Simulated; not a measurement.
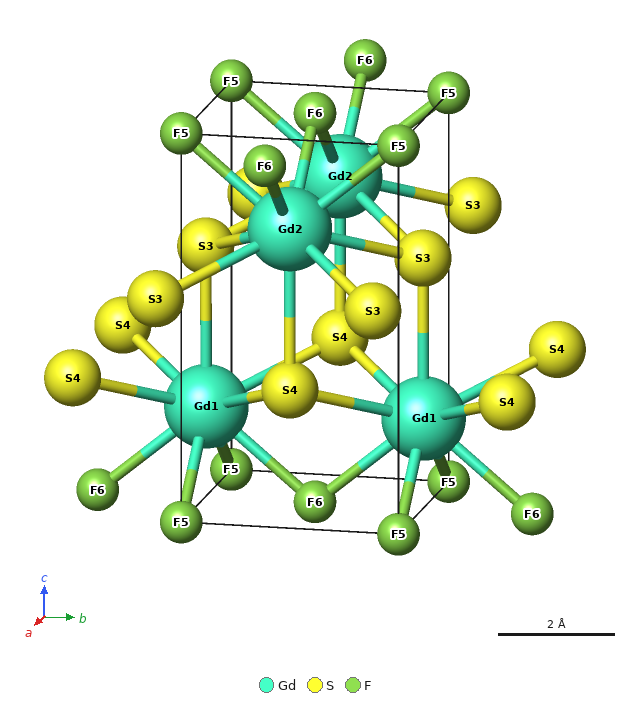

**Figure 1.** The input geometry (ball-and-stick view of the cell of the calculation, seen slightly off an axis; bonded neighbours outside the cell are drawn too; atoms are numbered from 1 in the order of the input).

**Single-point calculation of GdSF (part 1 of 2)**

GdSF (Pm, 6 atoms in the cell), computed with DFT PBE, spin-orbit coupling, plane waves, PAW.

The structure derives from an entry of the Crystallography Open Database. It belongs to a series of runs on one base structure; here: atom 3 (S) moved 0.05 A along x. Figures and captions count atoms from 1; the log counts them from 0 in places.

Output
```
Warning: output.stress: scf.convergence.dr2_threshold = 1e-7 eV (the SCF's general default) is looser than the 6e-10 eV advised for a printed stress (1e-10 eV for each atom of the cell: 6). What an SCF threshold leaves in a stress goes as its square root, and in the free energy as the threshold itself, and one threshold admits the most on a small cell: of the crystals measured, under no hybrid functional and no lock of the moments, on runs that ended without the residual-converged pass, on stresses that held no estimate of that error, the worst erred by over 100 MPa in a component at 1e-7 eV an atom and by under 5 at 1e-10. Set scf.convergence.dr2_threshold to 6e-10 eV or tighter. The threshold is an SCF's pass mark: one that does not reach it within its budget of iterations ends unconverged, or closes short of it on a stop that the run arms, and scf.convergence.dr2_threshold's page says what that costs each kind of run
Warning: checkpoint.read: the run can stay near the saved state's solution: 1 site(s) moved relative to the saved geometry (max |Δs| = 1.299e-2 fractional); the SCF starts from the saved state under `checkpoint.density_extrapolation: transplant`, in force with no word given. A run without `checkpoint.read` takes nothing of the state. A lower free energy from it at the same positions (and U, V and field ramp, if any), with starting moments typed, shows a solution that this start missed, and an equal or higher one rules none out (checkpoint.read, Limitations, in the input reference)
Gd: projections on atomic orbitals take those of the free atom [Kr 4d10] 4f7 5s2 5p6 5d1 6s2, of charge +0.00 (hamiltonian.pseudopotentials.projection_atoms); the dataset's partial waves leave at most 3.2e-4 of an orbital's norm unspanned inside its sphere
band count auto-derived: 86 (N_el = 62.0; filled up to band 62; 76 by the electrons, moments and atoms)
Engine: dft, aarch64-unknown-linux-gnu
Pseudopotentials: kind: paw_fr
Pseudopotential: Gd, paw_fr, valence charge 18, recommended cutoff 420 eV (normal), Gd.paw#standard-fr
Pseudopotential: S, paw_fr, valence charge 6, recommended cutoff 420 eV (normal), S.paw#standard-fr
Pseudopotential: F, paw_fr, valence charge 7, recommended cutoff 420 eV (normal), F.paw#standard-fr
Functional definition: PBE
  parameter kappa = 0.804
  parameter beta = 0.06672455060314922
  exchange = pbe_x(kappa = kappa, mu = beta*pi^2/3)
  correlation = pbe_c(beta = beta)
Crystal: 6 atoms, lattice volume = 102.429 Å³
Basis set: ecut = 420 eV, 2039 PW (Γ), exchange–correlation on 54×54×96 points (8 copies of the dense FFT grid, shifted against one another)
Bands: 86, of which v1, the nominal top of the filled ones, is band 62 counted from 1 (61 counted from 0)
Symmetry: 1 space group operations + 1 with time reversal
Magnetic group: BNS 6.20 (UNI 27), of the structure as read, at distance tolerance 4.7e-5 Å
k-points: 84 of 144 (time reversal used)
Projection manifold: j_resolved (fully-relativistic pseudo-atomic orbitals)
Non-local potential: Gd, projectors of the file, l = 0: 3, l = 1: 4, l = 2: 4, l = 3: 6
Non-local potential: S, projectors of the file, l = 0: 2, l = 1: 4, l = 2: 4
Non-local potential: F, projectors of the file, l = 0: 2, l = 1: 4, l = 2: 2
PAW form: soft (Blöchl's): semilocal exchange-correlation on the pseudo side does not see the compensation charge
PAW one-centre angular grid: Gd, 590 points (default); XC on 64 Gauss nodes
PAW one-centre angular grid: S, 110 points (default); XC on 64 Gauss nodes
PAW one-centre angular grid: F, 110 points (default); XC on 64 Gauss nodes
Initial density: read from a saved state, or passed on in memory by an earlier SCF of this step, an earlier step, the calling program or the single point that the run made first, carried with its atoms to this geometry
Starting moments: Σ|m| = 14.54 μB on 2 of 6 sites; this step starts from the density that it was given
Initial wavefunctions: pseudopotential atomic-orbital guess
Functional: x = pbe(κ = 0.804, μ = 0.2195149727645171), c = pbe(β = 0.06672455060314922)
iter 1 solved again at ethr=8.97e-6 eV; its pass at ethr=3.10e-3 eV (dr2=5.56e-3 eV) is discarded
SCF iter   1: F=—  HF=-22117.923989 eV  |F-HF|=—  |Δ(HF+E_count)|=         —  Δρ=1.76e-3  dr2=5.54e-3  dr2_m=9.96e-6  ethr=8.97e-6  |M|=1.39e1 ∫|m|=1.39e1 μB  |m|>n=0.0e0 m-floor=0.0e0 τ_xc=9.0e-4 mc-row=0.0e0  β_m=0.30  ⟨swp⟩=2.6  Hψ=46195  notcnv=0
preconditioner: auto → Resta (q_TF=auto, 2.509 Å⁻¹)  ε∞=6.6  [insulator: Δε(μ)=1.028 eV  Ē_g=11.828 eV  σ=0.050 eV  W_gap=1.00  n_scr=36 (ndim 8)  ℏωp=27.9 eV  f_vac=0.000  D(μ)=0.00/eV (n_scr^D=0)  ε∞_Penn≈6.6]
spin=Noncollinear: Resta preconditioning applied to the charge; magnetization (m_x, m_y, m_z) channels mix plain (no charge-response kernel on spin).
SCF iter   2: F=—  HF=-22117.923283 eV  |F-HF|=—  |Δ(HF+E_count)|=   7.05e-4  Δρ=1.33e-3  dr2=3.03e-3  dr2_m=6.31e-6  ethr=8.94e-6  |M|=1.39e1 ∫|m|=1.39e1 μB  |m|>n=0.0e0 m-floor=0.0e0 τ_xc=9.0e-4 mc-row=0.0e0  β_m=0.65  ⟨swp⟩=1.0  Hψ=7224  notcnv=0
SCF iter   3: F=—  HF=-22117.922548 eV  |F-HF|=—  |Δ(HF+E_count)|=   7.36e-4  Δρ=2.40e-4  dr2=4.47e-5  dr2_m=2.28e-7  ethr=4.89e-6  |M|=1.39e1 ∫|m|=1.39e1 μB  |m|>n=0.0e0 m-floor=0.0e0 τ_xc=9.0e-4 mc-row=0.0e0  β_m=0.82  ⟨swp⟩=2.0  Hψ=10841  notcnv=0
SCF iter   4: F=—  HF=-22117.922565 eV  |F-HF|=—  |Δ(HF+E_count)|=   1.71e-5  Δρ=1.47e-4  dr2=1.78e-5  dr2_m=1.02e-7  ethr=7.20e-8  |M|=1.39e1 ∫|m|=1.39e1 μB  |m|>n=0.0e0 m-floor=0.0e0 τ_xc=9.0e-4 mc-row=0.0e0  β_m=0.64  ⟨swp⟩=2.0  Hψ=12354  notcnv=0
SCF iter   5: F=—  HF=-22117.922557 eV  |F-HF|=—  |Δ(HF+E_count)|=   7.45e-6  Δρ=2.87e-5  dr2=5.93e-7  dr2_m=1.24e-8  ethr=2.87e-8  |M|=1.39e1 ∫|m|=1.39e1 μB  |m|>n=0.0e0 m-floor=0.0e0 τ_xc=9.0e-4 mc-row=0.0e0  β_m=0.73  ⟨swp⟩=2.0  Hψ=12178  notcnv=0
SCF iter   6: F=—  HF=-22117.922558 eV  |F-HF|=—  |Δ(HF+E_count)|=   3.56e-7  Δρ=1.37e-5  dr2=1.34e-7  dr2_m=3.29e-9  ethr=1.61e-10  |M|=1.39e1 ∫|m|=1.39e1 μB  |m|>n=0.0e0 m-floor=0.0e0 τ_xc=9.0e-4 mc-row=0.0e0  β_m=0.81  ⟨swp⟩=12.6  Hψ=58310  notcnv=0
SCF iter   7: F=-22117.922558 eV  HF=-22117.922558 eV  |F-HF|=2.67e-8  |Δ(HF+E_count)|=   7.38e-8  Δρ=8.88e-6  dr2=5.34e-8  dr2_m=8.34e-10  ethr=1.61e-10  |M|=1.39e1 ∫|m|=1.39e1 μB  |m|>n=0.0e0 m-floor=0.0e0 τ_xc=9.0e-4 mc-row=0.0e0  ⟨swp⟩=10.1  Hψ=50796  notcnv=0
SCF 1 converged in 7 iterations: F = -22117.922558 eV  dr2 = 5.34e-8
  greatest PAW one-centre occupation: 0.988 electrons in one spin orbital (limit 2), on the Gd atom at site 1 (counted from 0), in its partial waves of l = 0
SCF converged after 7 iterations
Magnetization: |M| = 13.8974 μB,  M = (-0.0001, +0.0000, +13.8974) μB
Absolute magnetization: 13.9404 μB (∫|m|, with the PAW one-centre terms)
  site 0: m = (-0.0000, -0.0000, +6.8054) μB, |m| = 6.8054 μB  (R = 1.03 Å)
  site 1: m = (-0.0001, +0.0000, +6.8053) μB, |m| = 6.8053 μB  (R = 1.03 Å)
  site 2: m = (+0.0000, +0.0000, -0.0032) μB, |m| = 0.0032 μB  (R = 1.16 Å)
  site 3: m = (+0.0000, -0.0000, -0.0028) μB, |m| = 0.0028 μB  (R = 1.18 Å)
  site 4: m = (-0.0000, -0.0000, +0.0037) μB, |m| = 0.0037 μB  (R = 1.03 Å)
  site 5: m = (-0.0000, -0.0000, +0.0037) μB, |m| = 0.0037 μB  (R = 1.03 Å)
Free energy (F): -22117.922558 eV
Harris-Foulkes:  -22117.922558 eV  (|F-HF|=2.67e-8)
Internal energy: -22117.922558 eV  (E = F + TS)
E sigma→0 (E₀):  -22117.922558 eV
Fermi energy:    11.392508 eV
--- Per-component energies (eV) ---
  E_band       = -27.321975
  E_kinetic    = 1433.431183
  E_local      = -5621.875499  (includes V_loc(G=0)·N_el)
  E_nonlocal   = 781.677473
  E_hartree    = 2309.650179
  E_xc         = -823.437876
  E_vxc        = -889.545029  (∫ρ·V_xc dr)
  E_paw        = -14520.285306  (= ΣΔE_a)
  E_vpaw       = -350.304729  (= ΣTr[D̂ρ^β])
  E_aug_tail   = 0.004101  (compensation charges beyond the density's cutoff)
  E_ewald      = -5677.086813
  E_smearing   = -0.000000  (= −TS)
  E_closure    = 0.000000  (closes the sum)
  Σ components = -22117.922558   (vs F -22117.922558, Δ=0.00e0)
--- Forces (eV/Å), atoms counted from 1 ---
  atom   1  Gd     0.01574435     0.00000000    -0.00450231
  atom   2  Gd     0.14422366     0.00000000     0.00894924
  atom   3  S     -0.25196048     0.00000000    -0.00165154
  atom   4  S      0.06332283     0.00000000    -0.00629190
  atom   5  F      0.02658232     0.00000000     0.00300561
  atom   6  F      0.00205517     0.00000000     0.00052962
  max |Σ_I F_I| component: 3.87e-5 eV/Å
--- Stress (GPa, compression-positive) ---
        0.007497      -0.000000       0.023271
       -0.000000       0.040114      -0.000000
        0.023198      -0.000000       0.042601
  P = ⅓ Tr σ = 0.0301 GPa (0.301 kbar)
--- Band table (eV; the first three rows and the last of 84) ---
  k-point 0: bands = ["-33.4743", "-33.4633", "-30.4454", "-30.4288", "-13.7550", "-13.7218", "-13.3660", "-12.9190", "-12.6563", "-12.5287", "-12.5268", "-12.0860", "-9.5844", "-9.5245", "-8.5374", "-8.4804", "-7.9631", "-7.8175", "-7.4867", "-7.4011", "-1.1422", "-1.0369", "-0.3371", "-0.3036", "4.7451", "4.7746", "4.8545", "4.8879", "4.9966", "5.1406", "5.1415", "5.2806", "6.2299", "6.2484", "6.4226", "6.4719", "6.6901", "6.8654", "6.8672", "6.9135", "7.0282", "7.0386", "7.0821", "7.2239", "7.2420", "7.3001", "7.3060", "7.3149", "7.3543", "7.4539", "7.9241", "8.0080", "9.0527", "9.1834", "9.1904", "9.2855", "10.3807", "10.4635", "10.5706", "10.5788", "10.7891", "10.8793", "11.9057", "11.9662", "12.0521", "12.1001", "12.2240", "12.2890", "12.2935", "12.3152", "12.3445", "12.3984", "12.4328", "12.4640", "12.5425", "12.7201", "12.8329", "12.8990", "13.6976", "14.4112", "14.4400", "14.5944", "14.9357", "15.1489", "15.2447", "15.3216"]
  k-point 1: bands = ["-33.4736", "-33.4640", "-30.4443", "-30.4299", "-13.7503", "-13.7179", "-13.3717", "-12.9172", "-12.6727", "-12.5287", "-12.5268", "-12.0749", "-9.5793", "-9.5297", "-8.5743", "-8.4394", "-8.0379", "-7.7368", "-7.4794", "-7.4086", "-1.1934", "-1.0915", "-0.2725", "-0.2411", "4.7461", "4.7774", "4.8559", "4.8924", "4.9530", "5.0930", "5.1380", "5.2770", "6.2180", "6.2413", "6.4104", "6.4580", "6.6987", "6.8636", "6.8669", "6.9114", "7.0272", "7.0464", "7.0600", "7.1498", "7.2474", "7.3032", "7.3071", "7.3304", "7.3486", "7.4538", "8.1166", "8.1504", "9.1007", "9.2099", "9.2428", "9.3193", "10.0652", "10.1206", "10.4708", "10.5252", "10.7485", "10.8549", "11.9240", "12.0588", "12.1042", "12.1621", "12.2296", "12.2914", "12.2965", "12.3226", "12.3571", "12.3870", "12.4408", "12.4601", "12.5421", "12.7156", "12.8877", "12.9712", "13.4218", "14.1398", "14.5021", "14.7364", "14.8546", "15.3203", "15.5221", "15.7258"]
```

The PBE single point with spin-orbit coupling behind this (6 atoms in its input) took 2.1 min of wall time on 4 threads of Arm Neoverse V1, with a peak memory of 1.8 GiB. The command was `dft run input.yaml --threads 4 --pin off --max-ram 8192MiB --backend cpu --events-out ev --progress --plain --runs-dir out`. The host was shared, so the time is rough. The program was a development build.
